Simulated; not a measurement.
**Geometry relaxation of AgAuTe$_{4}$ (part 1 of 3)**

- system: AgAuTe$_{4}$ (P2/c, 12 atoms in the cell)
- method: DFT PBEsol, scalar-relativistic, plane waves, PAW, no spin polarisation

The structure derives from an entry of the Crystallography Open Database.

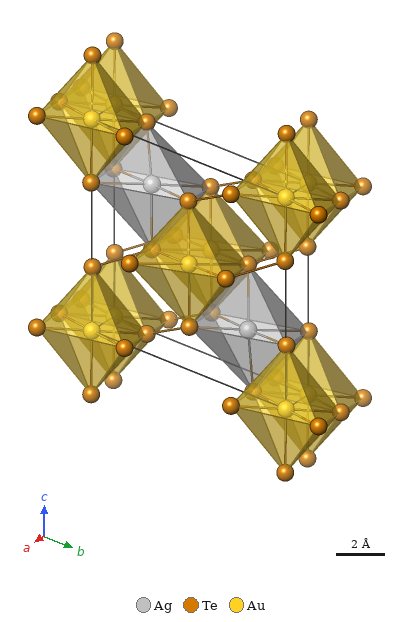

Fig. 1: The input geometry (polyhedral view of the reduced cell, seen slightly off an axis; polyhedra are completed across the faces of the cell). An atom can appear more than once, as a periodic image.

## Input file
```yaml
crystal:
  lattice:
    - [8.8636065862, 0.0, 0.0]
    - [0.0, 4.478, 0.0]
    - [-5.7566107065, 0.0, 8.39339482]
  atoms:
    - { symbol: Ag, position: [0.5, 0.5182, 0.25] }
    - { symbol: Ag, position: [0.5, 0.4818, 0.75] }
    - { symbol: Te, position: [0.7014, 0.0278, 0.7011] }
    - { symbol: Te, position: [0.2986, 0.0278, 0.7989] }
    - { symbol: Te, position: [0.2986, 0.9722, 0.2989] }
    - { symbol: Te, position: [0.7014, 0.9722, 0.2011] }
    - { symbol: Te, position: [0.1911, 0.4045, 0.9545] }
    - { symbol: Te, position: [0.8089, 0.4045, 0.5455] }
    - { symbol: Te, position: [0.8089, 0.5955, 0.0455] }
    - { symbol: Te, position: [0.1911, 0.5955, 0.4545] }
    - { symbol: Au, position: [0.0, 0.0, 0.0] }
    - { symbol: Au, position: [0.0, 0.0, 0.5] }
basis:
  ecutwfc: 420
kpoints:
  mp_grid: { grid: [4, 4, 4] }
hamiltonian:
  xc: pbesol
scf:
  occupations: { method: gaussian, width: 0.1 }
output:
  forces: true
  stress: true
  eigenvalues: true
relax:
  adjacent_minimum: "off"
  f_tol: 0.05
  max_steps: 60
  cell: { stress_tol: 0.3, p_target: 5.0 }
```

Launched with:
```bash
dft run input.yaml --threads 8 --pin off --max-ram 22528MiB --backend cpu --events-out ev --progress --plain --runs-dir out
```

## What the program printed
```
Engine: dft, x86_64-unknown-linux-gnu
Pseudopotentials: kind: paw
Pseudopotential: Ag, paw, valence charge 19, recommended cutoff 420 eV (normal), Ag.paw
Pseudopotential: Te, paw, valence charge 16, recommended cutoff 420 eV (normal), Te.paw
Pseudopotential: Au, paw, valence charge 19, recommended cutoff 420 eV (normal), Au.paw
Functional definition: PBEsol
  exchange = pbesol_x
  correlation = pbesol_c
Crystal: 12 atoms, lattice volume = 333.144 Å³
Basis set: ecut = 420 eV, 6529 PW (Γ), exchange–correlation on 120×60×144 points (8 copies of the dense FFT grid, shifted against one another)
Bands: 123, of which v1, the nominal top of the filled ones, is band 102 counted from 1 (101 counted from 0)
Symmetry: 4 space group operations
Space group: P2/c (ITA 13), of the structure as read, at distance tolerance 6.9e-5 Å
k-points: 30 of 64
Non-local potential: Ag, projectors of the file, l = 0: 3, l = 1: 2, l = 2: 2, l = 3: 1
Non-local potential: Te, projectors of the file, l = 0: 2, l = 1: 2, l = 2: 2, l = 3: 2
Non-local potential: Au, projectors of the file, l = 0: 3, l = 1: 2, l = 2: 2, l = 3: 1
PAW form: soft (Blöchl's): semilocal exchange-correlation on the pseudo side does not see the compensation charge
PAW frozen core: Ag, regenerated for the run's functional, and the local potential with it (the file was generated under x = pbe(κ = 0.804, μ = 0.2195149727645171), c = pbe(β = 0.06672455060314922))
PAW frozen core: Te, regenerated for the run's functional, and the local potential with it (the file was generated under x = pbe(κ = 0.804, μ = 0.2195149727645171), c = pbe(β = 0.06672455060314922))
PAW frozen core: Au, regenerated for the run's functional, and the local potential with it (the file was generated under x = pbe(κ = 0.804, μ = 0.2195149727645171), c = pbe(β = 0.06672455060314922))
PAW one-centre angular grid: Ag, 590 points (default); XC on 64 Gauss nodes
PAW one-centre angular grid: Te, 590 points (default); XC on 64 Gauss nodes
PAW one-centre angular grid: Au, 590 points (default); XC on 64 Gauss nodes
Initial density: superposition of atomic densities (neutral atoms: chi_scale 0, normalization atom), corrected by the library's trained network
Initial wavefunctions: pseudopotential atomic-orbital guess
Functional: x = pbesol(κ = 0.804, μ = 0.12345679012345678), c = pbesol(β = 0.046)
SCF iter   1: F=—  HF=-96271.541456 eV  |F-HF|=—  |Δ(HF+E_count)|=         —  Δρ=4.28e-3  dr2=5.76e-2  ethr=1.77e-3  ⟨swp⟩=6.3  Hψ=14171  notcnv=0  defer=154
preconditioner: auto → LDOS  [metal: Δε(μ)=0.065 eV  Ē_g=9.090 eV  σ=0.100 eV  W_gap=0.33  n_scr=82 (ndim 8)  ℏωp=19.5 eV  f_vac=0.023  D(μ)=1.07/eV (n_scr^D=4)  β→1.0]
SCF iter   2: F=—  HF=-96271.555092 eV  |F-HF|=—  |Δ(HF+E_count)|=   1.36e-2  Δρ=5.13e-3  dr2=1.01e-1  ethr=2.82e-5  ⟨swp⟩=2.4  Hψ=7468  notcnv=0  defer=389
SCF iter   3: F=—  HF=-96271.528473 eV  |F-HF|=—  |Δ(HF+E_count)|=   2.66e-2  Δρ=1.34e-3  dr2=9.08e-3  ethr=2.82e-5  ⟨swp⟩=2.0  Hψ=6342  notcnv=0  defer=389
SCF iter   4: F=—  HF=-96271.526361 eV  |F-HF|=—  |Δ(HF+E_count)|=   2.11e-3  Δρ=2.27e-4  dr2=4.15e-4  ethr=4.45e-6  ⟨swp⟩=2.0  Hψ=4390  notcnv=0  defer=389
SCF iter   5: F=—  HF=-96271.526282 eV  |F-HF|=—  |Δ(HF+E_count)|=   7.94e-5  Δρ=8.11e-5  dr2=7.58e-5  ethr=2.03e-7  ⟨swp⟩=2.0  Hψ=5724  notcnv=0  defer=389
SCF iter   6: F=—  HF=-96271.526146 eV  |F-HF|=—  |Δ(HF+E_count)|=   1.36e-4  Δρ=2.07e-5  dr2=2.98e-6  ethr=3.72e-8  ⟨swp⟩=2.0  Hψ=4378  notcnv=0  defer=389
SCF iter   7: F=—  HF=-96271.526146 eV  |F-HF|=—  |Δ(HF+E_count)|=   1.59e-7  Δρ=6.54e-6  dr2=3.25e-7  ethr=1.46e-9  ⟨swp⟩=2.0  Hψ=5832  notcnv=0  defer=389
SCF iter   8: F=-96271.526146 eV  HF=-96271.526146 eV  |F-HF|=2.79e-9  |Δ(HF+E_count)|=   3.09e-8  Δρ=1.79e-6  dr2=8.02e-9  ethr=4.90e-11  ⟨swp⟩=12.6  Hψ=19570  notcnv=0
SCF 1 converged in 8 iterations: F = -96271.526146 eV  dr2 = 8.02e-9
  greatest PAW one-centre occupation: 1.001 electrons in one spin orbital (limit 2), on the Au atom at site 11 (counted from 0), in its partial waves of l = 0
relax step   1: F+E_penalty+E_count = -96271.52614587 eV  Δ(F+E_penalty+E_count) = +0.000e0 eV  max|allowed force component| = 1.840e-1 eV/Å  Δτ_max = 0.0000 Å  P = -0.484 GPa  Ω = 333.144 Å³  (8 SCF iters, dr2 threshold 1.00e-7 eV, accepted)
Crystal: 12 atoms, lattice volume = 292.795 Å³
Basis set: ecut = 420 eV, 5705 PW (Γ), exchange–correlation on 120×60×144 points (8 copies of the dense FFT grid, shifted against one another)
Initial density: handed on by an earlier stage of this run
Initial wavefunctions: those handed on with the density
iter 1 solved again at ethr=4.67e-4 eV; its pass at ethr=3.10e-3 eV (dr2=9.52e-1 eV) is discarded
SCF iter   1: F=—  HF=-96271.117015 eV  |F-HF|=—  |Δ(HF+E_count)|=         —  Δρ=1.16e-2  dr2=9.62e-1  ethr=4.67e-4  ⟨swp⟩=2.3  Hψ=18782  notcnv=0
preconditioner: auto → Kerker (q_TF=auto, 2.569 Å⁻¹)  [metal: Δε(μ)=0.036 eV  Ē_g=9.633 eV  σ=0.100 eV  W_gap=0.20  n_scr=80 (ndim 8)  ℏωp=20.8 eV  f_vac=0.002  D(μ)=1.29/eV (n_scr^D=6)]
SCF iter   2: F=—  HF=-96270.962417 eV  |F-HF|=—  |Δ(HF+E_count)|=   1.55e-1  Δρ=4.56e-3  dr2=1.93e-1  ethr=4.67e-4  ⟨swp⟩=2.0  Hψ=4953  notcnv=0
SCF iter   3: F=—  HF=-96270.933087 eV  |F-HF|=—  |Δ(HF+E_count)|=   2.93e-2  Δρ=2.00e-3  dr2=4.56e-2  ethr=9.44e-5  ⟨swp⟩=1.1  Hψ=4016  notcnv=0
SCF iter   4: F=—  HF=-96270.924971 eV  |F-HF|=—  |Δ(HF+E_count)|=   8.12e-3  Δρ=5.86e-4  dr2=3.94e-3  ethr=2.23e-5  ⟨swp⟩=2.0  Hψ=6525  notcnv=0
SCF iter   5: F=—  HF=-96270.924437 eV  |F-HF|=—  |Δ(HF+E_count)|=   5.34e-4  Δρ=4.97e-4  dr2=8.89e-4  ethr=1.93e-6  ⟨swp⟩=2.0  Hψ=4433  notcnv=0
SCF iter   6: F=—  HF=-96270.924166 eV  |F-HF|=—  |Δ(HF+E_count)|=   2.71e-4  Δρ=1.38e-4  dr2=1.43e-4  ethr=4.36e-7  ⟨swp⟩=2.0  Hψ=6058  notcnv=0
SCF iter   7: F=—  HF=-96270.924154 eV  |F-HF|=—  |Δ(HF+E_count)|=   1.18e-5  Δρ=4.34e-5  dr2=1.15e-5  ethr=7.02e-8  ⟨swp⟩=2.0  Hψ=4380  notcnv=0
SCF iter   8: F=-96270.924153 eV  HF=-96270.924154 eV  |F-HF|=4.01e-7  |Δ(HF+E_count)|=   2.05e-7  Δρ=1.67e-5  dr2=1.19e-6  ethr=5.88e-10  ⟨swp⟩=9.4  Hψ=19653  notcnv=0
SCF 2 converged in 8 iterations: F = -96270.924153 eV  dr2 = 1.19e-6
relax step   2: F+E_penalty+E_count = -96270.92415313 eV  Δ(F+E_penalty+E_count) = +6.020e-1 eV  max|allowed force component| = 5.815e-1 eV/Å  Δτ_max = 0.0904 Å  P = +8.269 GPa  Ω = 292.795 Å³  energy of the carried Pulay correction = +9.075e-3 eV  (8 SCF iters, dr2 threshold 1.20e-6 eV, accepted)
Crystal: 12 atoms, lattice volume = 298.094 Å³
Basis set: ecut = 420 eV, 5809 PW (Γ), exchange–correlation on 120×60×144 points (8 copies of the dense FFT grid, shifted against one another)
iter 1 solved again at ethr=1.95e-5 eV; its pass at ethr=3.10e-3 eV (dr2=3.99e-2 eV) is discarded
SCF iter   1: F=—  HF=-96271.262694 eV  |F-HF|=—  |Δ(HF+E_count)|=         —  Δρ=2.60e-3  dr2=4.05e-2  ethr=1.95e-5  ⟨swp⟩=2.7  Hψ=16761  notcnv=0
preconditioner: auto → Kerker (q_TF=auto, 2.561 Å⁻¹)  [metal: Δε(μ)=0.033 eV  Ē_g=9.603 eV  σ=0.100 eV  W_gap=0.18  n_scr=82 (ndim 8)  ℏωp=20.6 eV  f_vac=0.005  D(μ)=3.13/eV (n_scr^D=8)]
SCF iter   2: F=—  HF=-96271.256178 eV  |F-HF|=—  |Δ(HF+E_count)|=   6.52e-3  Δρ=1.20e-3  dr2=9.47e-3  ethr=1.95e-5  ⟨swp⟩=1.6  Hψ=3784  notcnv=0
SCF iter   3: F=—  HF=-96271.254621 eV  |F-HF|=—  |Δ(HF+E_count)|=   1.56e-3  Δρ=4.39e-4  dr2=1.59e-3  ethr=4.64e-6  ⟨swp⟩=2.0  Hψ=4028  notcnv=0
SCF iter   4: F=—  HF=-96271.254310 eV  |F-HF|=—  |Δ(HF+E_count)|=   3.11e-4  Δρ=1.13e-4  dr2=1.62e-4  ethr=7.80e-7  ⟨swp⟩=2.0  Hψ=6755  notcnv=0
SCF iter   5: F=—  HF=-96271.254197 eV  |F-HF|=—  |Δ(HF+E_count)|=   1.12e-4  Δρ=8.31e-5  dr2=2.30e-5  ethr=7.93e-8  ⟨swp⟩=2.0  Hψ=4359  notcnv=0
SCF iter   6: F=—  HF=-96271.254193 eV  |F-HF|=—  |Δ(HF+E_count)|=   4.42e-6  Δρ=2.81e-5  dr2=5.22e-6  ethr=1.13e-8  ⟨swp⟩=2.0  Hψ=6687  notcnv=0
SCF iter   7: F=-96271.254192 eV  HF=-96271.254192 eV  |F-HF|=3.07e-7  |Δ(HF+E_count)|=   5.54e-7  Δρ=8.46e-6  dr2=6.29e-7  ethr=5.88e-10  ⟨swp⟩=8.5  Hψ=15997  notcnv=0
SCF 3 converged in 7 iterations: F = -96271.254192 eV  dr2 = 6.29e-7
relax step   3: F+E_penalty+E_count = -96271.25419208 eV  Δ(F+E_penalty+E_count) = -3.300e-1 eV  max|allowed force component| = 3.047e-1 eV/Å  Δτ_max = 0.0412 Å  P = +5.474 GPa  Ω = 298.094 Å³  energy of the carried Pulay correction = +7.816e-3 eV  (7 SCF iters, dr2 threshold 1.20e-6 eV, accepted)
Crystal: 12 atoms, lattice volume = 296.197 Å³
Basis set: ecut = 420 eV, 5763 PW (Γ), exchange–correlation on 120×60×144 points (8 copies of the dense FFT grid, shifted against one another)
iter 1 solved again at ethr=1.28e-5 eV; its pass at ethr=3.10e-3 eV (dr2=2.61e-2 eV) is discarded
SCF iter   1: F=—  HF=-96271.326961 eV  |F-HF|=—  |Δ(HF+E_count)|=         —  Δρ=3.43e-3  dr2=2.59e-2  ethr=1.28e-5  ⟨swp⟩=3.0  Hψ=17922  notcnv=0
preconditioner: auto → Kerker (q_TF=auto, 2.564 Å⁻¹)  [metal: Δε(μ)=0.028 eV  Ē_g=9.578 eV  σ=0.100 eV  W_gap=0.16  n_scr=82 (ndim 8)  ℏωp=20.7 eV  f_vac=0.004  D(μ)=4.15/eV (n_scr^D=18)]
SCF iter   2: F=—  HF=-96271.322654 eV  |F-HF|=—  |Δ(HF+E_count)|=   4.31e-3  Δρ=1.87e-3  dr2=7.19e-3  ethr=1.27e-5  ⟨swp⟩=2.0  Hψ=3899  notcnv=0
SCF iter   3: F=—  HF=-96271.321283 eV  |F-HF|=—  |Δ(HF+E_count)|=   1.37e-3  Δρ=5.20e-4  dr2=9.21e-4  ethr=3.53e-6  ⟨swp⟩=2.4  Hψ=6547  notcnv=0
SCF iter   4: F=—  HF=-96271.321051 eV  |F-HF|=—  |Δ(HF+E_count)|=   2.31e-4  Δρ=1.41e-4  dr2=7.13e-5  ethr=4.52e-7  ⟨swp⟩=2.0  Hψ=4638  notcnv=0
SCF iter   5: F=—  HF=-96271.321044 eV  |F-HF|=—  |Δ(HF+E_count)|=   7.36e-6  Δρ=4.26e-5  dr2=1.16e-5  ethr=3.49e-8  ⟨swp⟩=2.0  Hψ=5049  notcnv=0
SCF iter   6: F=—  HF=-96271.321043 eV  |F-HF|=—  |Δ(HF+E_count)|=   1.13e-6  Δρ=1.73e-5  dr2=1.60e-6  ethr=5.70e-9  ⟨swp⟩=2.2  Hψ=5190  notcnv=0
SCF iter   7: F=-96271.321043 eV  HF=-96271.321043 eV  |F-HF|=1.29e-7  |Δ(HF+E_count)|=   1.27e-7  Δρ=6.75e-6  dr2=2.28e-7  ethr=5.88e-10  ⟨swp⟩=6.8  Hψ=14726  notcnv=0
SCF 4 converged in 7 iterations: F = -96271.321043 eV  dr2 = 2.28e-7
relax step   4: F+E_penalty+E_count = -96271.32104262 eV  Δ(F+E_penalty+E_count) = -6.685e-2 eV  max|allowed force component| = 1.751e-1 eV/Å  Δτ_max = 0.0748 Å  P = +4.835 GPa  Ω = 296.197 Å³  energy of the carried Pulay correction = +8.264e-3 eV  (7 SCF iters, dr2 threshold 1.20e-6 eV, accepted)
Crystal: 12 atoms, lattice volume = 285.974 Å³
Basis set: ecut = 420 eV, 5613 PW (Γ), exchange–correlation on 120×60×144 points (8 copies of the dense FFT grid, shifted against one another)
iter 1 solved again at ethr=7.89e-5 eV; its pass at ethr=3.10e-3 eV (dr2=1.61e-1 eV) is discarded
SCF iter   1: F=—  HF=-96271.141059 eV  |F-HF|=—  |Δ(HF+E_count)|=         —  Δρ=7.88e-3  dr2=1.60e-1  ethr=7.89e-5  ⟨swp⟩=3.1  Hψ=18495  notcnv=0  defer=1
preconditioner: auto → Kerker (q_TF=auto, 2.579 Å⁻¹)  [metal: Δε(μ)=0.031 eV  Ē_g=9.699 eV  σ=0.100 eV  W_gap=0.17  n_scr=82 (ndim 8)  ℏωp=21.1 eV  f_vac=0.002  D(μ)=5.86/eV (n_scr^D=36)]
SCF iter   2: F=—  HF=-96271.116589 eV  |F-HF|=—  |Δ(HF+E_count)|=   2.45e-2  Δρ=4.37e-3  dr2=4.88e-2  ethr=7.84e-5  ⟨swp⟩=1.0  Hψ=3709  notcnv=0
SCF iter   3: F=—  HF=-96271.107975 eV  |F-HF|=—  |Δ(HF+E_count)|=   8.61e-3  Δρ=1.05e-3  dr2=4.65e-3  ethr=2.39e-5  ⟨swp⟩=1.8  Hψ=3956  notcnv=0
SCF iter   4: F=—  HF=-96271.107372 eV  |F-HF|=—  |Δ(HF+E_count)|=   6.03e-4  Δρ=3.51e-4  dr2=7.27e-4  ethr=2.28e-6  ⟨swp⟩=2.3  Hψ=5780  notcnv=0
SCF iter   5: F=—  HF=-96271.107168 eV  |F-HF|=—  |Δ(HF+E_count)|=   2.04e-4  Δρ=1.48e-4  dr2=1.41e-4  ethr=3.56e-7  ⟨swp⟩=2.0  Hψ=5598  notcnv=0
SCF iter   6: F=—  HF=-96271.107145 eV  |F-HF|=—  |Δ(HF+E_count)|=   2.30e-5  Δρ=5.80e-5  dr2=3.41e-5  ethr=6.92e-8  ⟨swp⟩=2.0  Hψ=4738  notcnv=0
SCF iter   7: F=—  HF=-96271.107141 eV  |F-HF|=—  |Δ(HF+E_count)|=   4.01e-6  Δρ=2.45e-5  dr2=2.75e-6  ethr=1.67e-8  ⟨swp⟩=2.0  Hψ=4308  notcnv=0
SCF iter   8: F=-96271.107141 eV  HF=-96271.107141 eV  |F-HF|=7.17e-8  |Δ(HF+E_count)|=   2.81e-7  Δρ=7.81e-6  dr2=2.16e-7  ethr=5.88e-10  ⟨swp⟩=8.6  Hψ=16004  notcnv=0
SCF 5 converged in 8 iterations: F = -96271.107141 eV  dr2 = 2.16e-7
relax step   5: F+E_penalty+E_count = -96271.10714085 eV  Δ(F+E_penalty+E_count) = +2.139e-1 eV  max|allowed force component| = 1.676e-1 eV/Å  Δτ_max = 0.1832 Å  P = +6.232 GPa  Ω = 285.974 Å³  energy of the carried Pulay correction = +1.073e-2 eV  (8 SCF iters, dr2 threshold 1.20e-6 eV, accepted)
Crystal: 12 atoms, lattice volume = 288.953 Å³
iter 1 solved again at ethr=3.32e-6 eV; its pass at ethr=3.10e-3 eV (dr2=6.78e-3 eV) is discarded
SCF iter   1: F=—  HF=-96271.241433 eV  |F-HF|=—  |Δ(HF+E_count)|=         —  Δρ=1.39e-3  dr2=6.87e-3  ethr=3.32e-6  ⟨swp⟩=3.4  Hψ=18365  notcnv=0
preconditioner: auto → Kerker (q_TF=auto, 2.574 Å⁻¹)  [metal: Δε(μ)=0.064 eV  Ē_g=9.693 eV  σ=0.100 eV  W_gap=0.33  n_scr=82 (ndim 8)  ℏωp=21.0 eV  f_vac=0.004  D(μ)=5.49/eV (n_scr^D=32)]
SCF iter   2: F=—  HF=-96271.240631 eV  |F-HF|=—  |Δ(HF+E_count)|=   8.02e-4  Δρ=8.09e-4  dr2=2.13e-3  ethr=3.32e-6  ⟨swp⟩=1.0  Hψ=3690  notcnv=0
SCF iter   3: F=—  HF=-96271.240373 eV  |F-HF|=—  |Δ(HF+E_count)|=   2.59e-4  Δρ=1.69e-4  dr2=2.06e-4  ethr=1.05e-6  ⟨swp⟩=2.2  Hψ=4641  notcnv=0
SCF iter   4: F=—  HF=-96271.240247 eV  |F-HF|=—  |Δ(HF+E_count)|=   1.25e-4  Δρ=5.71e-5  dr2=2.79e-5  ethr=1.01e-7  ⟨swp⟩=2.0  Hψ=4126  notcnv=0
SCF iter   5: F=—  HF=-96271.240244 eV  |F-HF|=—  |Δ(HF+E_count)|=   3.22e-6  Δρ=2.54e-5  dr2=5.27e-6  ethr=1.37e-8  ⟨swp⟩=2.0  Hψ=4730  notcnv=0
SCF iter   6: F=-96271.240243 eV  HF=-96271.240243 eV  |F-HF|=7.05e-7  |Δ(HF+E_count)|=   4.68e-7  Δρ=1.78e-5  dr2=9.90e-7  ethr=5.88e-10  ⟨swp⟩=9.1  Hψ=16245  notcnv=0
SCF 6 converged in 6 iterations: F = -96271.240243 eV  dr2 = 9.90e-7
relax step   6: F+E_penalty+E_count = -96271.24024275 eV  Δ(F+E_penalty+E_count) = -1.331e-1 eV  max|allowed force component| = 6.680e-2 eV/Å  Δτ_max = 0.0290 Å  P = +5.227 GPa  Ω = 288.953 Å³  energy of the carried Pulay correction = +1.000e-2 eV  (6 SCF iters, dr2 threshold 1.20e-6 eV, accepted)
Crystal: 12 atoms, lattice volume = 289.064 Å³
Basis set: ecut = 420 eV, 5625 PW (Γ), exchange–correlation on 120×60×144 points (8 copies of the dense FFT grid, shifted against one another)
iter 1 solved again at ethr=2.39e-6 eV; its pass at ethr=3.10e-3 eV (dr2=4.87e-3 eV) is discarded
```

The PBEsol cell relaxation behind this (12 atoms in its input) took 2 min (wall time) on 8 threads of Intel Xeon Platinum 8259CL (Skylake/Cascade Lake), with a peak memory of 2.4 GiB. The host was shared, and the program was a development build.
